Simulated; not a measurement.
## Run report: C₂H₈OSn, single-point calculation

System: C₂H₈OSn.
Method: RKS PBE0/def2-mTZVP.

The geometry was changed on purpose from one at this level: PBE0-D4/def2-SVP. Figures and captions count atoms from 1; the log counts them from 0 in places.

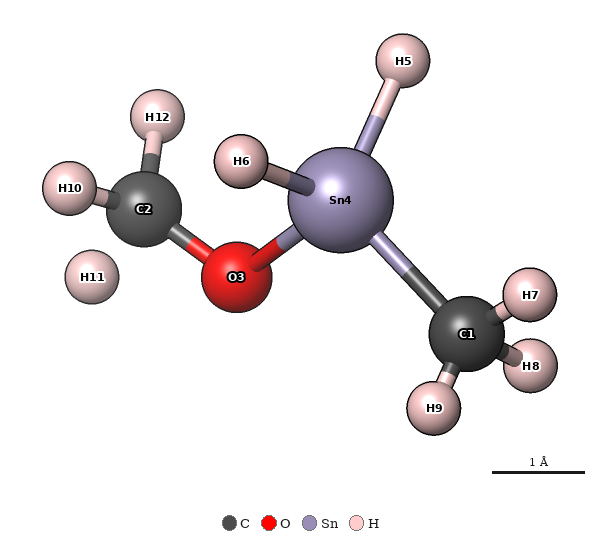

**Figure 1.** The structure (ball-and-stick view, seen at a tilt; atoms are numbered from 1 in the order of the input). Sticks mark near contacts. Bond lengths as drawn: C–H 0.93 to 1.30 Å, C–O 1.31 Å, C–Sn 2.06 Å, H–Sn 1.75 to 1.78 Å and O–Sn 2.14 Å.

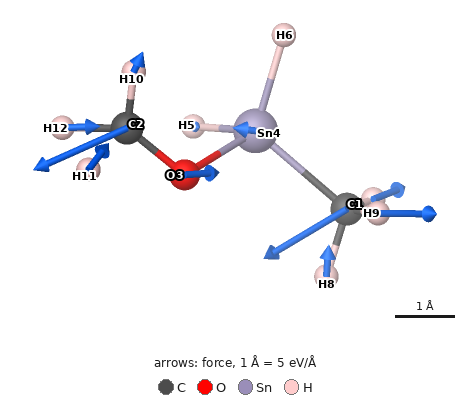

**Figure 2.** Forces on the atoms as blue arrows (ball-and-stick view, seen at a tilt; atoms are numbered from 1 in the order of the input); the smallest are left out. The largest act on C2 (9.15 eV/Å); C1 (9.13 eV/Å); H9 (8.33 eV/Å); H7 (4.74 eV/Å), among others. The geometry is not a stationary point of this energy.

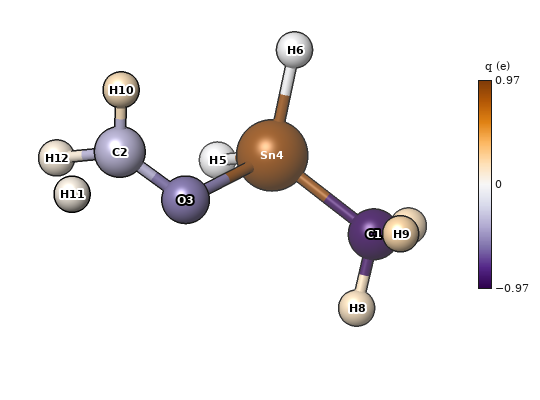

**Figure 3.** Mulliken charges, as the colour of each atom (ball-and-stick view, seen at a tilt; atoms are numbered from 1 in the order of the input). By element: C −0.92 to −0.35, O −0.58, Sn +0.90 and H −0.02 to +0.25 e.

The input and output of the run follow.

### The input
```yaml
crystal:
  periodic: [false, false, false]
  atoms:
    - {symbol: C, position_ang: [-0.512963, 2.245969, -0.579154]}
    - {symbol: C, position_ang: [0.135242, -2.160219, 0.057547]}
    - {symbol: O, position_ang: [-0.484814, -1.064685, -0.290341]}
    - {symbol: Sn, position_ang: [0.575367, 0.712377, 0.269812]}
    - {symbol: H, position_ang: [0.628770, 0.697790, 2.052415]}
    - {symbol: H, position_ang: [2.227244, 0.596621, -0.300138]}
    - {symbol: H, position_ang: [-0.205889, 3.083794, -0.154782]}
    - {symbol: H, position_ang: [-1.683377, 2.267059, -0.240501]}
    - {symbol: H, position_ang: [-0.576316, 2.225960, -1.511079]}
    - {symbol: H, position_ang: [1.066561, -2.457308, -0.306640]}
    - {symbol: H, position_ang: [-0.755958, -3.177967, -0.389536]}
    - {symbol: H, position_ang: [0.046354, -2.637794, 1.261220]}
basis:
  gaussian: {orbitals: def2-mTZVP}
hamiltonian: {xc: {name: PBE0}}
scf: {omitted_lower_state_checks: [starts]}
output: {forces: true}
```

Launch command:
```bash
dft run in.yaml --threads 2 --pin off --events-out ev --progress --plain --max-ram 4352MiB
```

### Output
```
Functional definition: PBE0
  name "PBE0"
  cite "Adamo & Barone, J. Chem. Phys. 110, 6158 (1999) doi:10.1063/1.478522"
  cite "Perdew, Burke & Ernzerhof, Phys. Rev. Lett. 77, 3865 (1996) doi:10.1103/PhysRevLett.77.3865"
  parent pbe
  parameter a = 0.25
  parameter kappa = 0.804
  parameter beta = 0.06672455060314922
  exchange = (1 - a)*pbe_x(kappa = kappa, mu = beta*pi^2/3) + a*exact_x
  correlation = pbe_c(beta = beta)
these checks for a lower state are left out or cut short: starts
1284 factors; integrals over basis functions are off by at most 1.1e-3 eV
mean field evaluation 1: about -10063.5083 eV, gradient 7.6e1 eV
mean field evaluation 2: about -10035.5073 eV, gradient 1.3e2 eV
mean field evaluation 4: about -10075.6157 eV, gradient 8.1e0 eV
mean field evaluation 8: about -10075.9097 eV, gradient 2.9e-1 eV
mean field evaluation 16: about -10075.9099 eV, gradient 5.6e-5 eV
mean field -10075.90989013 eV, -370.2828587652 hartree, gradient 5.6e-5 eV, S^2 0.000000; 0 other end points of the search recorded, 0 dependent functions left out
the calculation of the forces begins
reference -10075.90993083 eV, -370.2828602609 hartree; 25, 25 occupied and 97, 97 virtual orbitals, 1284 factors
Total energy: -10075.90993083 eV, -370.2828602609 hartree
Atom 0 at    -0.512963     2.245969    -0.579154 Å, force    -4.891117    -2.761472     7.195786 eV/Å
Atom 1 at     0.135242    -2.160219     0.057547 Å, force    -4.905940    -7.171271     2.866768 eV/Å
Atom 2 at    -0.484814    -1.064685    -0.290341 Å, force     0.871454     3.905900     0.289516 eV/Å
Atom 3 at     0.575367     0.712377     0.269812 Å, force    -0.084768    -1.977237     0.710488 eV/Å
Atom 4 at     0.628770     0.697790     2.052415 Å, force    -0.096625     0.009700    -0.836626 eV/Å
Atom 5 at     2.227244     0.596621    -0.300138 Å, force    -0.467391    -0.082623     0.040874 eV/Å
Atom 6 at    -0.205889     3.083794    -0.154782 Å, force     1.808053     4.177184     1.327368 eV/Å
Atom 7 at    -1.683377     2.267059    -0.240501 Å, force     2.696035    -0.609738    -0.529622 eV/Å
Atom 8 at    -0.576316     2.225960    -1.511079 Å, force     0.045487     0.098319    -8.326950 eV/Å
Atom 9 at     1.066561    -2.457308    -0.306640 Å, force     1.802537     0.008993    -0.888040 eV/Å
Atom 10 at    -0.755958    -3.177967    -0.389536 Å, force     2.716030     2.355643     0.831411 eV/Å
Atom 11 at     0.046354    -2.637794     1.261220 Å, force     0.506244     2.046603    -2.680973 eV/Å
Dipole moment:     0.243592     0.681505     0.025132 e Å
Checks for a lower state left out: starts
```

### Summary

```json
{"quantity": "outcome", "value": "converged"}
{"quantity": "total energy", "value": "−10075.9099 eV"}
{"quantity": "SCF solution under orbital rotations", "value": "stable"}
{"quantity": "largest force (length of the vector)", "value": "9.150 eV/Å"}
{"quantity": "dipole moment", "value": "3.48 D"}
{"quantity": "hardware", "value": "2 threads of Arm Neoverse V1, 23 GiB of memory available, shared host"}
{"quantity": "wall time", "value": "3.8 s (CPU time 7.3 s)"}
{"quantity": "peak memory", "value": "0.27 GiB"}
```
